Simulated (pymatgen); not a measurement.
# X-ray and neutron powder patterns of CuMoO₄

CuMoO₄ (space group I4̄m2, No. 119), a = 3.833 Å and c = 10.242 Å (computed by DFT). Both patterns were computed from this one structure by kinematic theory, for Cu Kα radiation (1.5418 Å) and neutrons of 1 Å (nuclear scattering alone). The axis d doesn’t depend on the wavelength, so lines of the same planes stand at the same place.

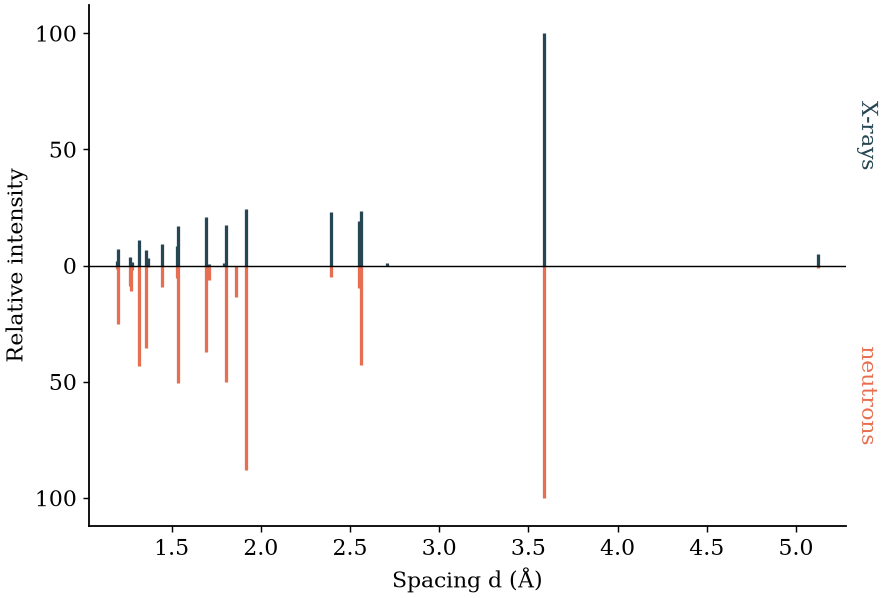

(101), at d = 3.590 Å, is the strongest line with both in the range shown. (200) goes from 24 % with X-rays to 88 % with neutrons. X-rays scatter from electrons, so Mo with 42 of them outweighs O with 8, and the atoms' scattering falls off towards small d. Neutrons scatter from nuclei, without such a fall-off, and with scattering lengths that have nothing to do with the number of electrons: 6.7 fm for Mo, 7.7 fm for Cu and 5.8 fm for O. The X-ray pattern was computed with the atoms at rest, the neutron pattern with B factors of 1.1 to 2.2 Å². Both patterns are scaled to their strongest line in the range shown; lines under about 0.5 % are missing. Whether CuMoO₄ takes this structure at room conditions isn't tested here.

Run times and hardware (pymatgen, CuMoO4), all on 1 thread of AMD EPYC 9R45 (Zen 5), shared host:

| run | wall time |
| --- | --- |
| X-ray powder pattern | 1.1 s |
| neutron powder pattern | 1.1 s |
